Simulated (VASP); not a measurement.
# Where the states of SnS₂ lie

Berndtite-2T (SnS₂) in the trigonal space group P3̄m1; a = 3.672 Å and c = 6.154 Å. Calculated in VASP with the SCAN functional (12 × 12 × 7 k-points). The curves are smoothed (Gaussian, σ = 0.1 eV). Projections count the spheres around the atoms, so they don't add up to the total; percentages are shares of the projected part. Zero is the top of the valence band.

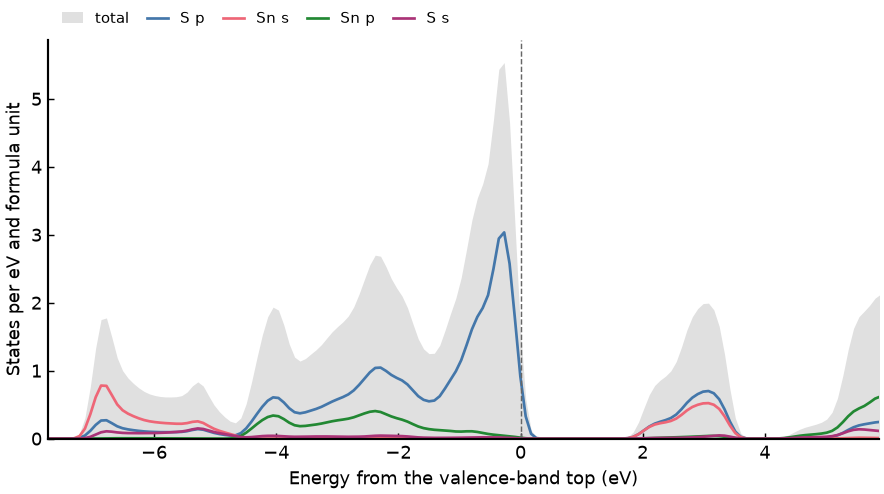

## Read from the plot

1. Which shell makes up most of the top of the valence band?
2. What are the lowest empty states made of?
3. Where in the plot is the highest peak of filled states, and what makes it?
4. How wide is the gap?

## Answers

1. Almost purely S p (96 %), counted over the uppermost 1 eV.
2. A mix of S p (53 %) and Sn s (42 %), counted over 1.5 eV from the edge.
3. Near −0.3 eV; nearly all S p (98 %).
4. About 1.9 eV.

SCAN as a rule gives too small a gap. Spin–orbit coupling is left out; with Sn it would split and shift some states. The cell's volume is 7 % above the measured one.

Measured cost: 2.1 min on 2 MPI ranks of Intel Xeon Platinum 8259CL at 2.50GHz (Skylake/Cascade Lake), shared host (VASP, SCF and DOS, SCAN, SnS2, 3 atoms, k-mesh 12×12×7, cutoff 400 eV).
